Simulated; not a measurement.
CH₅O₄Ta: molecular dynamics (part 1 of 2)

- system: CH₅O₄Ta
- method: RKS BLYP/def2-SVP

The geometry comes from this level: PBE0-D4/def2-TZVP. Figures and captions count atoms from 1; the log counts them from 0 in places.

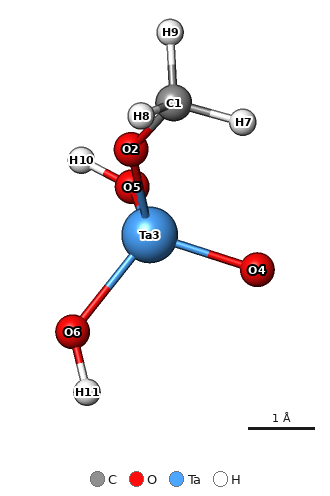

The starting structure (ball-and-stick view, seen at an oblique angle; atoms are numbered from 1 in the order of the input). Sticks mark near contacts. Bond lengths as drawn: C–H 1.09 Å, C–O 1.40 Å, H–O 0.96 Å and O–Ta 1.72 to 1.92 Å.

## The input
```yaml
crystal:
  periodic: [false, false, false]
  atoms:
    - {symbol: C, position_ang: [-0.425169, -0.311494, 2.036936]}
    - {symbol: O, position_ang: [-0.437330, 0.209084, 0.735222]}
    - {symbol: Ta, position_ang: [0.371572, 0.030256, -0.960384]}
    - {symbol: O, position_ang: [1.520319, -1.253386, -0.892803]}
    - {symbol: O, position_ang: [1.332585, 1.617852, -1.444537]}
    - {symbol: O, position_ang: [-0.986360, -0.385446, -2.241264]}
    - {symbol: H, position_ang: [0.303719, -1.121904, 2.130193]}
    - {symbol: H, position_ang: [-1.418314, -0.694805, 2.286338]}
    - {symbol: H, position_ang: [-0.168900, 0.480495, 2.745854]}
    - {symbol: H, position_ang: [1.029631, 2.518354, -1.556980]}
    - {symbol: H, position_ang: [-1.056452, -1.146103, -2.818076]}
basis:
  gaussian: {orbitals: def2-SVP}
hamiltonian: {xc: {name: BLYP}}
md: {timestep: 1 fs, n_steps: 20, ensemble: nve, temperature: 1500, initial_velocities: maxwell_boltzmann, seed: 987}
```

Run on 4 threads of Arm Neoverse V2, 23 GiB of memory available, shared host.

Launch command:
```bash
dft run in.yaml --threads 4 --pin off --events-out ev --progress --plain --max-ram 11315MiB
```

## What the program printed
```
Functional definition: BLYP
  name "BLYP"
  cite "Becke, Phys. Rev. A 38, 3098 (1988) doi:10.1103/PhysRevA.38.3098"
  cite "Lee, Yang & Parr, Phys. Rev. B 37, 785 (1988) doi:10.1103/PhysRevB.37.785"
  parameter beta = 0.0042
  parameter a = 0.04918
  parameter b = 0.132
  parameter c = 0.2533
  parameter d = 0.349
  exchange = b88_x(beta = beta)
  correlation = lyp_c(a = a, b = b, c = c, d = d)
1324 factors; their error is unknown
mean field evaluation 1: about -10828.0219 eV, gradient 1.2e2 eV
mean field evaluation 2: about -10582.8471 eV, gradient 3.3e2 eV
mean field evaluation 4: about -10850.1013 eV, gradient 5.4e1 eV
mean field evaluation 8: about -10855.2325 eV, gradient 2.3e0 eV
mean field evaluation 16: about -10855.1871 eV, gradient 8.8e-3 eV
mean field -10855.18713111 eV, -398.9207691583 hartree, gradient 4.1e-5 eV, S^2 0.000000; 0 other end points of the search recorded, 0 dependent functions left out
the calculation of the forces begins
reference -10855.18754367 eV, -398.9207843195 hartree; 28, 28 occupied and 99, 99 virtual orbitals, 1324 factors
md step     0: t =     0.00 fs  T =  1500.0 K  F+E_penalty+E_count = -10855.18713111 eV  E_kin = 1.745010 eV  conserved = -10853.44212113 eV  (33 SCF iters)
these checks for a lower state are left out or cut short: starts, cluster_reference, orbital_swaps, neighbouring_geometries, increment
1324 factors; their error is unknown
mean field -10855.02081270 eV, -398.9146570694 hartree, gradient 2.6e-5 eV, S^2 0.000000; 0 other end points of the search recorded, 0 dependent functions left out
[... from here on the field's lines of each further geometry are left out, up to the last ...]
md step     1: t =     1.00 fs  T =  1375.1 K  F+E_penalty+E_count = -10855.02081270 eV  E_kin = 1.599764 eV  conserved = -10853.42104854 eV  (34 SCF iters)
md step     2: t =     2.00 fs  T =  1084.6 K  F+E_penalty+E_count = -10854.66281136 eV  E_kin = 1.261759 eV  conserved = -10853.40105208 eV  (34 SCF iters)
md step     3: t =     3.00 fs  T =   867.7 K  F+E_penalty+E_count = -10854.40835264 eV  E_kin = 1.009388 eV  conserved = -10853.39896426 eV  (34 SCF iters)
md step     4: t =     4.00 fs  T =   780.9 K  F+E_penalty+E_count = -10854.30885245 eV  E_kin = 0.908502 eV  conserved = -10853.40035068 eV  (34 SCF iters)
md step     5: t =     5.00 fs  T =   791.6 K  F+E_penalty+E_count = -10854.32988707 eV  E_kin = 0.920849 eV  conserved = -10853.40903757 eV  (34 SCF iters)
md step     6: t =     6.00 fs  T =   807.5 K  F+E_penalty+E_count = -10854.35224711 eV  E_kin = 0.939369 eV  conserved = -10853.41287809 eV  (35 SCF iters)
md step     7: t =     7.00 fs  T =   844.0 K  F+E_penalty+E_count = -10854.37649927 eV  E_kin = 0.981876 eV  conserved = -10853.39462336 eV  (33 SCF iters)
md step     8: t =     8.00 fs  T =  1012.1 K  F+E_penalty+E_count = -10854.60188990 eV  E_kin = 1.177402 eV  conserved = -10853.42448797 eV  (32 SCF iters)
md step     9: t =     9.00 fs  T =  1066.2 K  F+E_penalty+E_count = -10854.67282449 eV  E_kin = 1.240339 eV  conserved = -10853.43248573 eV  (34 SCF iters)
md step    10: t =    10.00 fs  T =   945.6 K  F+E_penalty+E_count = -10854.49247319 eV  E_kin = 1.100031 eV  conserved = -10853.39244262 eV  (34 SCF iters)
md step    11: t =    11.00 fs  T =   999.8 K  F+E_penalty+E_count = -10854.56225766 eV  E_kin = 1.163082 eV  conserved = -10853.39917572 eV  (34 SCF iters)
md step    12: t =    12.00 fs  T =  1200.8 K  F+E_penalty+E_count = -10854.82143343 eV  E_kin = 1.396996 eV  conserved = -10853.42443783 eV  (34 SCF iters)
md step    13: t =    13.00 fs  T =  1270.3 K  F+E_penalty+E_count = -10854.90215383 eV  E_kin = 1.477783 eV  conserved = -10853.42437069 eV  (35 SCF iters)
md step    14: t =    14.00 fs  T =  1136.7 K  F+E_penalty+E_count = -10854.74412544 eV  E_kin = 1.322312 eV  conserved = -10853.42181375 eV  (35 SCF iters)
md step    15: t =    15.00 fs  T =   861.1 K  F+E_penalty+E_count = -10854.40691661 eV  E_kin = 1.001792 eV  conserved = -10853.40512475 eV  (35 SCF iters)
md step    16: t =    16.00 fs  T =   697.1 K  F+E_penalty+E_count = -10854.19209830 eV  E_kin = 0.810961 eV  conserved = -10853.38113737 eV  (36 SCF iters)
md step    17: t =    17.00 fs  T =   831.2 K  F+E_penalty+E_count = -10854.38151065 eV  E_kin = 0.966924 eV  conserved = -10853.41458655 eV  (36 SCF iters)
md step    18: t =    18.00 fs  T =   973.6 K  F+E_penalty+E_count = -10854.55704897 eV  E_kin = 1.132630 eV  conserved = -10853.42441878 eV  (34 SCF iters)
md step    19: t =    19.00 fs  T =   949.4 K  F+E_penalty+E_count = -10854.51888191 eV  E_kin = 1.104492 eV  conserved = -10853.41438954 eV  (36 SCF iters)
the calculation of the forces begins
reference -10854.39546685 eV, -398.8916760332 hartree; 28, 28 occupied and 99, 99 virtual orbitals, 1324 factors
1324 factors; their error is unknown
mean field evaluation 192: about -10837.4813 eV, gradient 8.5e1 eV
mean field -10854.39504496 eV, -398.8916605289 hartree, gradient 1.0e-5 eV, S^2 0.000000; 1 other end points of the search recorded, 0 dependent functions left out
the calculation of the forces begins
reference -10854.39546685 eV, -398.8916760332 hartree; 28, 28 occupied and 99, 99 virtual orbitals, 1324 factors
md step    20: t =    20.00 fs  T =   845.2 K  F+E_penalty+E_count = -10854.39504496 eV  E_kin = 0.983202 eV  conserved = -10853.41184282 eV  (34 SCF iters)
```

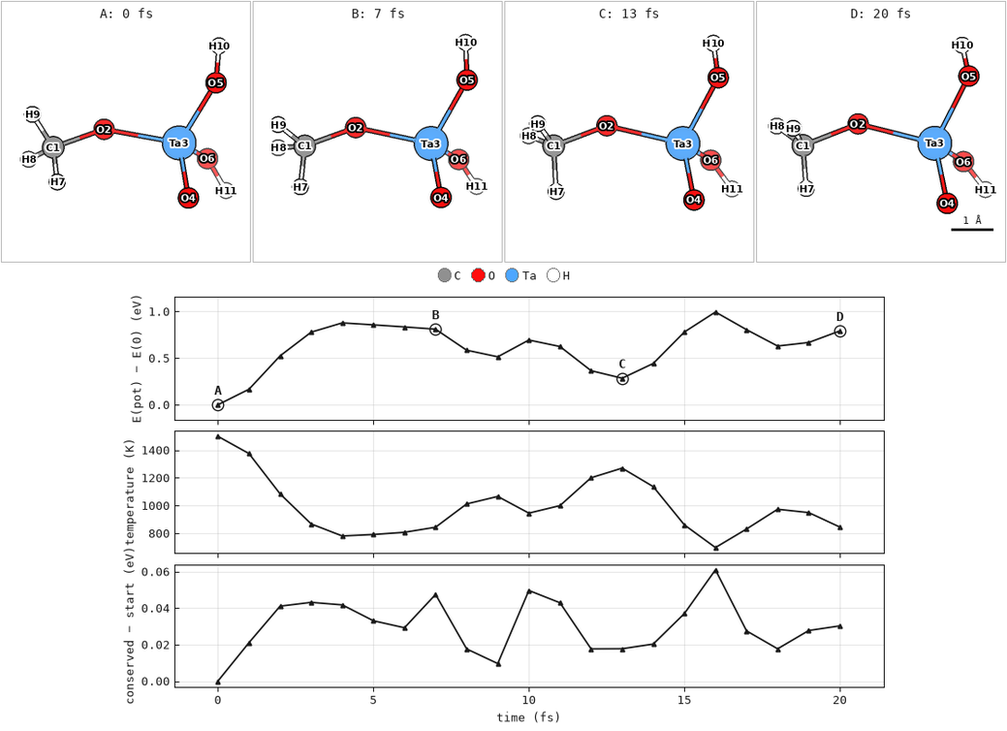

Frames of the molecular dynamics (ball-and-stick, seen at a tilt) above the curves, on which the letters mark them. The trajectory kept here has 21 frames over 20 fs. The temperature starts at 1500 K, ranges from 697 to 1500 K and averages 974 K over the second half. The potential energy ends 0.792 eV above its first value. The conserved quantity stays within 0.061 eV. After an unweighted best fit of the last frame on the first, the root-mean-square displacement is 0.43 Å, and H7 has moved furthest (0.80 Å).

```
Total energy: -10854.39546685 eV, -398.8916760332 hartree
Atom 0 at    -0.559415    -0.297360     2.134043 Å, force    -0.355061     1.159003    -2.578163 eV/Å
Atom 1 at    -0.303966     0.335603     0.831129 Å, force    -0.394890    -0.584677    -0.886638 eV/Å
Atom 2 at     0.372531     0.019494    -0.971639 Å, force     2.442468    -0.960595     0.464128 eV/Å
Atom 3 at     1.573077    -1.364873    -0.987699 Å, force    -1.810456     2.464080     0.191663 eV/Å
Atom 4 at     1.289921     1.790715    -1.373808 Å, force     0.817274    -3.455511     0.043373 eV/Å
Atom 5 at    -0.963213    -0.474170    -2.258325 Å, force    -1.359131    -1.776852    -2.322174 eV/Å
Atom 6 at    -0.622618    -1.361167     1.929630 Å, force     0.396753    -0.804842     0.716485 eV/Å
Atom 7 at    -1.503932     0.076988     2.513262 Å, force    -0.871946     0.145672     0.214941 eV/Å
Atom 8 at     0.205635     0.159051     2.710257 Å, force     1.343843    -0.383549     1.548218 eV/Å
Atom 9 at     0.686240     2.503664    -1.353640 Å, force    -1.455557     2.043972     0.022576 eV/Å
Atom 10 at    -1.292548    -1.153121    -3.016671 Å, force     1.246702     2.153299     2.585590 eV/Å
Dipole moment:    -0.874779     0.136142     0.143767 e Å
```

## Trajectory as extended XYZ (Å, eV, eV/Å), 21 frames, from step=0 to step=20
```
11
Properties=species:S:1:pos:R:3:forces:R:3 step=0 time_fs=0.0 energy=-10855.18713 temperature=1500.0
C    -0.4252   -0.3115    2.0369   -0.0403   0.0418   0.0131
O    -0.4373    0.2091    0.7352   -0.3707   0.2720   0.2744
Ta    0.3716    0.0303   -0.9604   -0.5881   0.8927  -0.3133
O     1.5203   -1.2534   -0.8928    1.1962  -1.3450   0.0842
O     1.3326    1.6179   -1.4445    0.6774  -0.1362  -0.0864
O    -0.9864   -0.3854   -2.2413   -0.4891   0.3995  -0.0595
H     0.3037   -1.1219    2.1302    0.3763  -0.4520   0.1272
H    -1.4183   -0.6948    2.2863   -0.5214  -0.2263   0.2103
H    -0.1689    0.4805    2.7459    0.1298   0.3850   0.4468
H     1.0296    2.5184   -1.5570   -0.2325   0.8447  -0.1224
H    -1.0565   -1.1461   -2.8181   -0.1375  -0.6761  -0.5742
11
Properties=species:S:1:pos:R:3:forces:R:3 step=1 time_fs=1.0 energy=-10855.02081 temperature=1375.1
C    -0.4313   -0.3071    2.0275    0.1221   0.4457   1.9249
O    -0.4304    0.2147    0.7376   -0.3046   0.2983   0.5676
Ta    0.3716    0.0281   -0.9613   -0.6354   1.7051  -0.2280
O     1.5108   -1.2461   -0.8982    1.7144  -1.9005   0.1055
O     1.3308    1.6299   -1.4411    1.1641  -1.9187   0.1408
O    -0.9759   -0.3846   -2.2320   -1.0667  -1.8543  -2.0376
H     0.2767   -1.1499    2.1671    0.0493  -0.1805  -0.2261
H    -1.4537   -0.6636    2.2975    0.1064   0.0543   0.0081
H    -0.1110    0.4661    2.8380   -0.4708  -0.6094  -1.1019
H     1.0124    2.4966   -1.5416   -0.8208   2.4422  -0.3110
H    -1.0691   -1.1854   -2.8572    0.1421   1.5178   1.1577
11
Properties=species:S:1:pos:R:3:forces:R:3 step=2 time_fs=2.0 energy=-10854.66281 temperature=1084.6
C    -0.4374   -0.3024    2.0196    0.1975   0.2038   3.3193
O    -0.4236    0.2206    0.7402   -0.2460   0.3006   0.7931
Ta    0.3717    0.0260   -0.9621   -0.6908   2.4765  -0.1259
O     1.5024   -1.2400   -0.9035    2.1981  -2.4178   0.1213
O     1.3298    1.6408   -1.4376    1.1810  -2.1506   0.1622
O    -0.9662   -0.3849   -2.2240   -1.5438  -2.9111  -3.1240
H     0.2501   -1.1797    2.2019   -0.2830   0.1853  -0.5717
H    -1.4880   -0.6319    2.3088    0.6727   0.2710  -0.1794
H    -0.0575    0.4459    2.9196   -0.9020  -0.9642  -2.1000
H     0.9872    2.4982   -1.5291   -0.9198   2.4968  -0.3000
H    -1.0804   -1.2103   -2.8852    0.3362   2.5097   2.0049
11
Properties=species:S:1:pos:R:3:forces:R:3 step=3 time_fs=3.0 energy=-10854.40835 temperature=867.7
C    -0.4433   -0.2974    2.0144    0.2111  -0.2491   4.1905
O    -0.4170    0.2266    0.7434   -0.1876   0.2920   0.9294
Ta    0.3716    0.0241   -0.9630   -0.7580   3.1745   0.0046
O     1.4952   -1.2353   -0.9087    2.6171  -2.8644   0.1293
O     1.3294    1.6504   -1.4340    0.5674  -0.7954   0.0150
O    -0.9573   -0.3870   -2.2179   -1.8732  -3.1503  -3.5359
H     0.2208   -1.2076    2.2312   -0.5170   0.4923  -0.8699
H    -1.5159   -0.5976    2.3183    1.0412   0.3852  -0.3095
H    -0.0127    0.4164    2.9812   -1.1523  -0.9370  -2.6264
H     0.9533    2.5237   -1.5195   -0.3676   0.9730  -0.1270
H    -1.0885   -1.2111   -2.8941    0.4190   2.6791   2.1999
11
Properties=species:S:1:pos:R:3:forces:R:3 step=4 time_fs=4.0 energy=-10854.30885 temperature=780.9
C    -0.4491   -0.2927    2.0126    0.2232  -0.6275   4.6373
O    -0.4105    0.2328    0.7471   -0.1204   0.2788   0.9658
Ta    0.3716    0.0223   -0.9639   -0.8175   3.7686   0.1670
O     1.4897   -1.2324   -0.9139    2.9392  -3.2061   0.1292
O     1.3295    1.6595   -1.4304   -0.2013   0.7382  -0.1294
O    -0.9496   -0.3909   -2.2139   -2.0146  -2.6993  -3.3245
H     0.1866   -1.2309    2.2522   -0.6176   0.6469  -1.0886
H    -1.5339   -0.5596    2.3249    1.1638   0.3998  -0.3611
H     0.0210    0.3780    3.0175   -1.2693  -0.7312  -2.8434
H     0.9159    2.5585   -1.5112    0.3485  -0.7258   0.0398
H    -1.0925   -1.1862   -2.8819    0.3659   2.1577   1.8078
11
Properties=species:S:1:pos:R:3:forces:R:3 step=5 time_fs=5.0 energy=-10854.32989 temperature=791.6
C    -0.4546   -0.2885    2.0145    0.2784  -0.8310   4.7007
O    -0.4041    0.2392    0.7514   -0.0396   0.2625   0.9057
Ta    0.3715    0.0207   -0.9648   -0.8394   4.2274   0.3567
O     1.4859   -1.2314   -0.9190    3.1378  -3.4137   0.1225
O     1.3293    1.6691   -1.4268   -0.7584   1.6119  -0.1942
O    -0.9431   -0.3965   -2.2119   -1.8715  -1.3052  -2.2309
H     0.1464   -1.2479    2.2628   -0.5938   0.6101  -1.2101
H    -1.5407   -0.5178    2.3280    1.0278   0.3331  -0.3256
H     0.0427    0.3326    3.0267   -1.2768  -0.4296  -2.8320
H     0.8817    2.5864   -1.5024    0.8472  -1.7653   0.1270
H    -1.0931   -1.1407   -2.8523    0.0884   0.6997   0.5802
```

The run behind this (11 atoms in its input) took 37 s of wall time on 4 threads of Arm Neoverse V2. The machine was shared with other jobs. The program was a development build.
